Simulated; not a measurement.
Run report: Ta₁₆F, geometry relaxation (part 1 of 3)

Ta₁₆F (slab, 17 atoms in the cell), computed with DFT PBE, scalar-relativistic, plane waves, PAW, PAW set soft_1, no spin polarisation.

The structure derives from an entry of the Crystallography Open Database. The input holds or restrains some coordinates. Forces given for the steps count only the free coordinates.

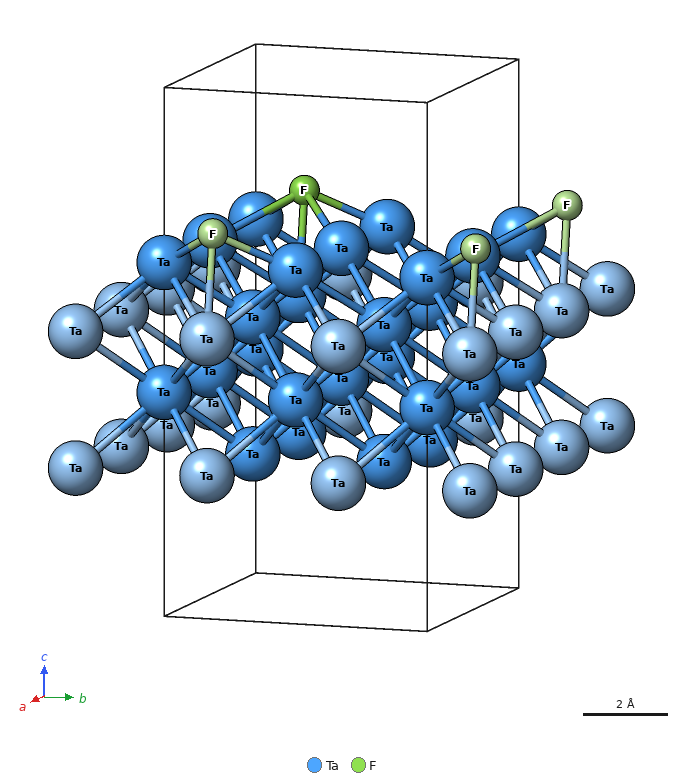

Fig. 1: The input geometry (ball-and-stick view of the cell of the calculation, with the vacuum cut short, seen slightly off an axis; neighbours outside the cell are drawn fainter). An atom can appear more than once, as a periodic image. Near neighbours in the periodic cell (some may lie outside the picture): Ta has 4 Ta at 2.87 Å; Ta has 8 Ta at 2.78 to 2.87 Å; Ta has 1 F at 2.51 Å and 8 Ta at 2.78 to 2.87 Å; Ta has 1 F at 2.30 to 2.83 Å and 4 Ta at 2.78 Å; F has 5 Ta at 2.30 to 2.83 Å.

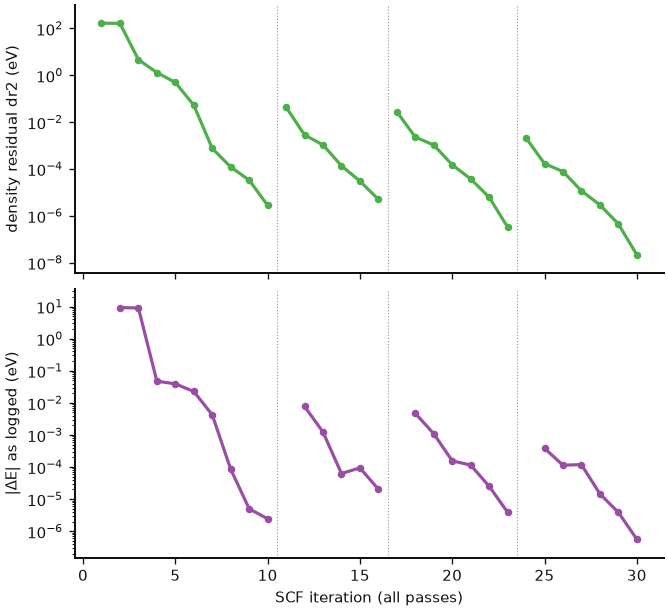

Fig. 2: Convergence of the self-consistent field: density residual dr2 and size of the energy change against the SCF iteration. The dotted lines part the SCF passes of the relaxation: geometry steps, rejected trials and re-solves on a re-selected basis. The passes take 10, 6, 7 and 7 iterations.

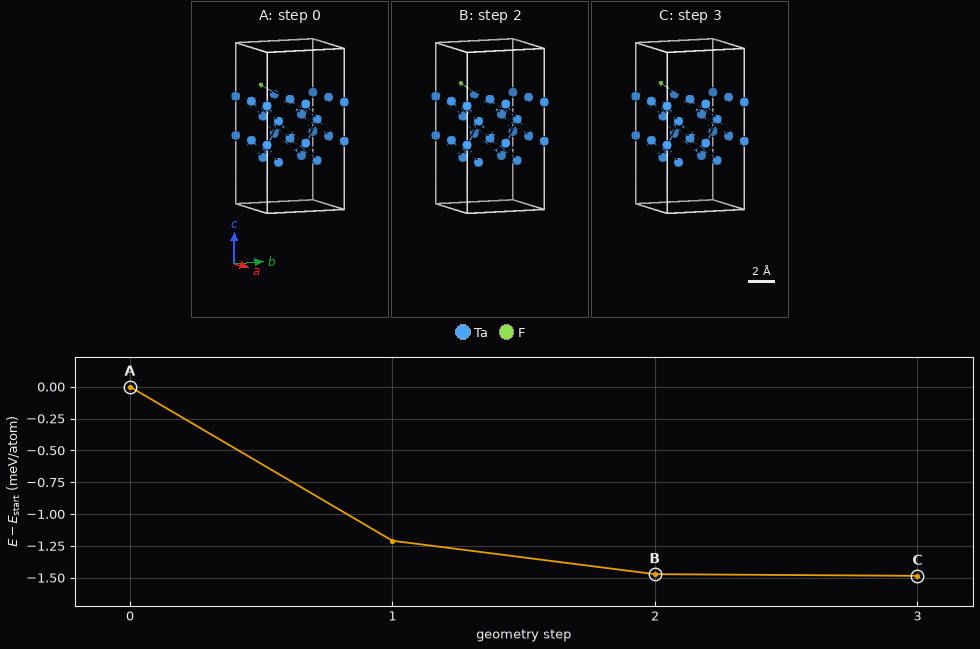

Fig. 3: Frames of the restrained relaxation (ball-and-stick view of the cell of the calculation, with the vacuum cut short, seen slightly off an axis) above the curves, on which the letters mark them (the first geometry is step 0 here and step 1 in the log).

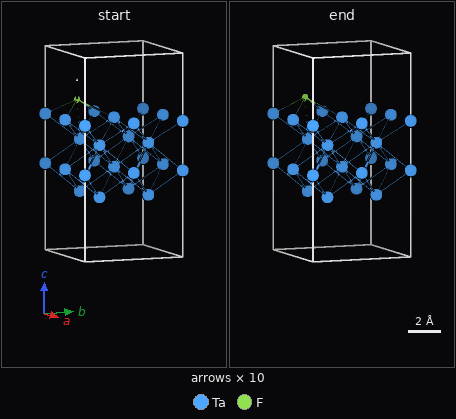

Fig. 4: Before (left) and after (right) the restrained relaxation, at one scale (ball-and-stick view of the cell of the calculation, with the vacuum cut short, seen slightly off an axis). The white arrows give the displacements, magnified 10 times. After 3 geometry steps the energy has fallen by 1.5 meV per atom. The largest force component goes from 0.4 to 0.005 eV/Å. The atom that moves furthest is F17 (0.14 Å). Ta stays in place. The cell stays as it was. Among the contacts that change: Ta9–F17 2.513 → 2.653 Å, Ta13–F17 2.297 → 2.361 Å, Ta15–F17 2.833 → 2.886 Å. Among the angles that change: Ta13–F17–Ta16 132.1° → 126.6°, Ta9–F17–Ta13 70.5° → 67.1°, Ta13–F17–Ta14 92.5° → 89.3°. (Atoms are counted from 1 in the order of the input.)

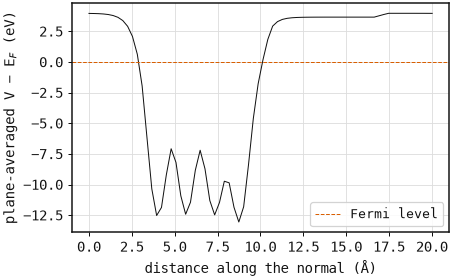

Fig. 5: Plane average of the electrostatic potential energy of an electron across the cell, from the Fermi level. The vacuum level lies 3.66 eV above the Fermi level on the upper side and 3.97 eV on the lower.

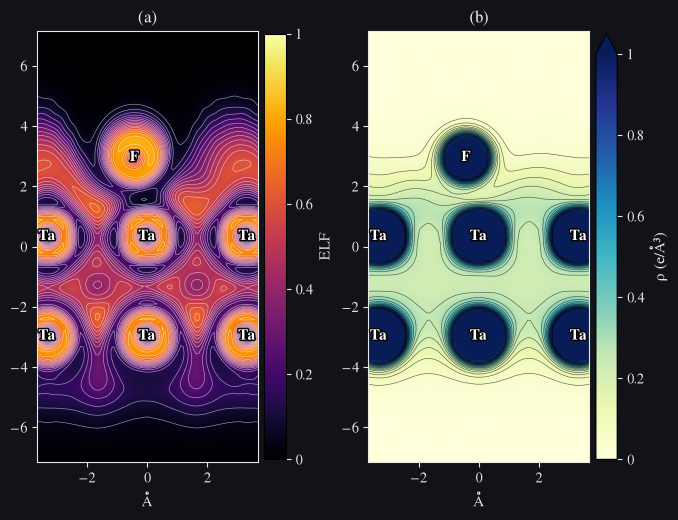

Fig. 6: (a) ELF; (b) valence pseudo-density on the (010) plane of the calculation cell, a cut from vacuum to vacuum. Ta–F (2.65 Å): ρ is about 0.18 e/Å³ halfway; the ELF is about 0.05 at the midpoint (a polar contact without a shared pair, in a metal). The density dies away to nearly zero in the vacuum. The strong features right at Ta lie inside the PAW spheres (semicore, d or f shells) and say nothing about bonding. The fields are those of the smooth PAW valence density.

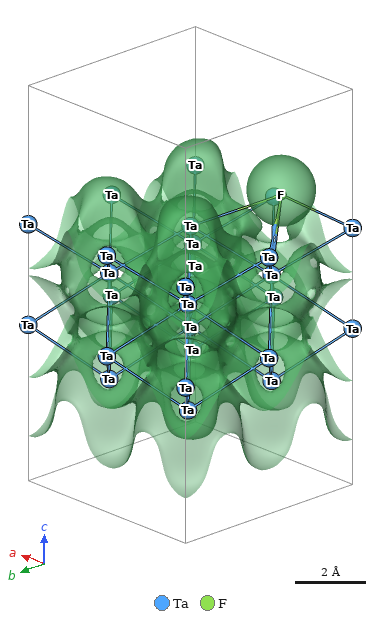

Fig. 7: Isosurface of the ELF at 0.4 (green), seen at an oblique angle. Core shells and regions of very low density are left out. Sticks mark near contacts. Values along the shortest contacts: Ta–F (2.36 Å): the ELF is about 0.10 at the midpoint; a polar contact without a shared pair, in a metal. Ta–Ta (2.78 Å): the ELF is about 0.35 at the midpoint; no localised pair between them.

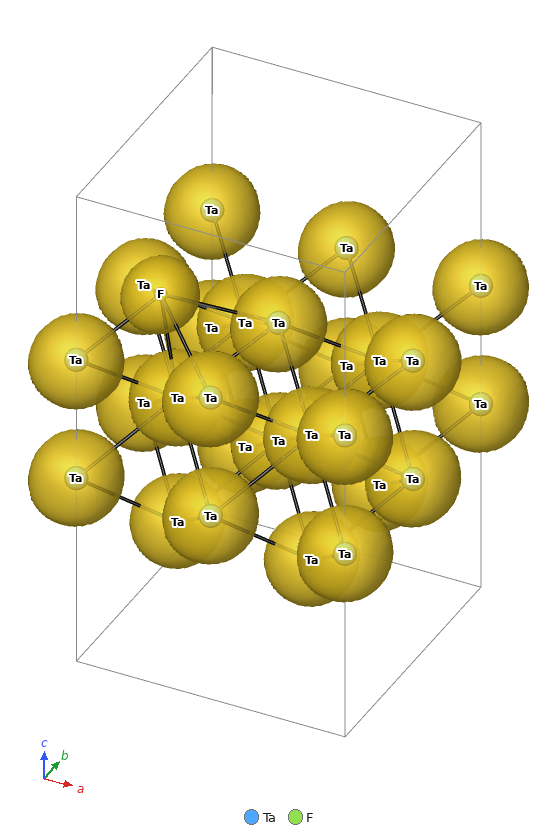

Fig. 8: Isosurface of the valence electron density at 0.5 e/Å³ (yellow), seen at an oblique angle. Sticks mark near contacts. At this value the density breaks into separate islands; it holds about 70 % of the electrons treated as valence (semicore included). It is pinched off along the Ta–F (2.36 Å), Ta–Ta (2.78 Å), Ta–F (2.65 Å) and Ta–Ta (2.87 Å) contacts. On the grid the lowest density along these lines, outside the cores, is 0.31 e/Å³ (Ta–F, 2.36 Å), 0.36 e/Å³ (Ta–Ta, 2.78 Å), 0.18 e/Å³ (Ta–F, 2.65 Å) and 0.31 e/Å³ (Ta–Ta, 2.87 Å).

These pictures come from the run below.

Input file
```yaml
crystal:
  lattice:
    - [6.6379342675, 0.0, 0.0]
    - [0.0, 6.6379342675, 0.0]
    - [0.0, 0.0, 20.2996559605]
  atoms:
    - { symbol: Ta, position: [0.25, 0.25, 0.1970476745] }
    - { symbol: Ta, position: [0.25, 0.75, 0.1970476745] }
    - { symbol: Ta, position: [0.75, 0.25, 0.1970476745] }
    - { symbol: Ta, position: [0.75, 0.75, 0.1970476745] }
    - { symbol: Ta, position: [0.0, 0.0, 0.2787970189] }
    - { symbol: Ta, position: [0.0, 0.5, 0.2787970189] }
    - { symbol: Ta, position: [0.5, 0.0, 0.2787970189] }
    - { symbol: Ta, position: [0.5, 0.5, 0.2787970189] }
    - { symbol: Ta, position: [0.25, 0.25, 0.3599139072] }
    - { symbol: Ta, position: [0.25, 0.75, 0.3599139072] }
    - { symbol: Ta, position: [0.75, 0.25, 0.3599139072] }
    - { symbol: Ta, position: [0.75, 0.75, 0.3599139072] }
    - { symbol: Ta, position: [0.0, 0.0, 0.4334879358] }
    - { symbol: Ta, position: [0.0, 0.5, 0.4334879358] }
    - { symbol: Ta, position: [0.5, 0.0, 0.4334879358] }
    - { symbol: Ta, position: [0.5, 0.5, 0.4334879358] }
    - { symbol: F, position: [0.1875, 0.25, 0.4820349323] }
basis:
  ecutwfc: 420
kpoints:
  mp_grid: { grid: [4, 4, 1] }
hamiltonian:
  xc: pbe
  pseudopotentials: { kind: paw, paw: { folder: soft_1 } }
scf:
  occupations: { method: gaussian, width: 0.1 }
output:
  forces: true
  eigenvalues: true
  write_density: true
  write_potential: true
  elf: true
  volumetric_format: npy
relax:
  adjacent_minimum: "off"
  f_tol: 0.025
  max_steps: 16
  constraints:
    - { sites: [0, 1, 2, 3, 4, 5, 6, 7, 8, 9, 10, 11, 12, 13, 14, 15] }
    - { sites: [16], fix: xy }
efield:
  axis: 3
  dipole_correction: true
  ramp_width: 0.04
```

Command:
```bash
dft run input.yaml --threads 4 --pin off --max-ram 12288MiB --backend cpu --events-out ev --progress --plain --runs-dir out
```

The program's output
```
Engine: dft, x86_64-unknown-linux-gnu
Pseudopotentials: kind: paw
Pseudopotential: Ta, paw, valence charge 13, recommended cutoff 420 eV (normal), [file]
Pseudopotential: F, paw, valence charge 7, recommended cutoff 420 eV (normal), [file]
Functional definition: PBE
  parameter kappa = 0.804
  parameter beta = 0.06672455060314922
  exchange = pbe_x(kappa = kappa, mu = beta*pi^2/3)
  correlation = pbe_c(beta = beta)
Crystal: 17 atoms, lattice volume = 894.447 Å³
Basis set: ecut = 420 eV, 17475 PW (Γ), exchange–correlation on 90×90×288 points (8 copies of the dense FFT grid, shifted against one another)
Bands: 129, of which v1, the nominal top of the filled ones, is band 108 counted from 1 (107 counted from 0)
Symmetry: 2 space group operations
Space group: Pm (ITA 6), of the structure as read, at distance tolerance 9.6e-5 Å
k-points: 9 of 16 (time reversal used)
Non-local potential: Ta, projectors of the file, l = 0: 3, l = 1: 2, l = 2: 2, l = 3: 1
Non-local potential: F, projectors of the file, l = 0: 2, l = 1: 2, l = 2: 1
PAW form: soft (Blöchl's): semilocal exchange-correlation on the pseudo side does not see the compensation charge
PAW one-centre angular grid: Ta, 590 points (default); XC on 64 Gauss nodes
PAW one-centre angular grid: F, 110 points (default); XC on 64 Gauss nodes
Initial density: superposition of atomic densities (neutral atoms: chi_scale 0, normalization atom)
Initial wavefunctions: pseudopotential atomic-orbital guess
Functional: x = pbe(κ = 0.804, μ = 0.2195149727645171), c = pbe(β = 0.06672455060314922)
```

A run of the PBE relaxation behind this (17 atoms in its input) took 2.2 min of wall time on 4 threads of Intel Xeon Platinum 8175M (Skylake/Cascade Lake), with a peak memory of 2.6 GiB. The host was shared, so the time is rough. The program was a development build.
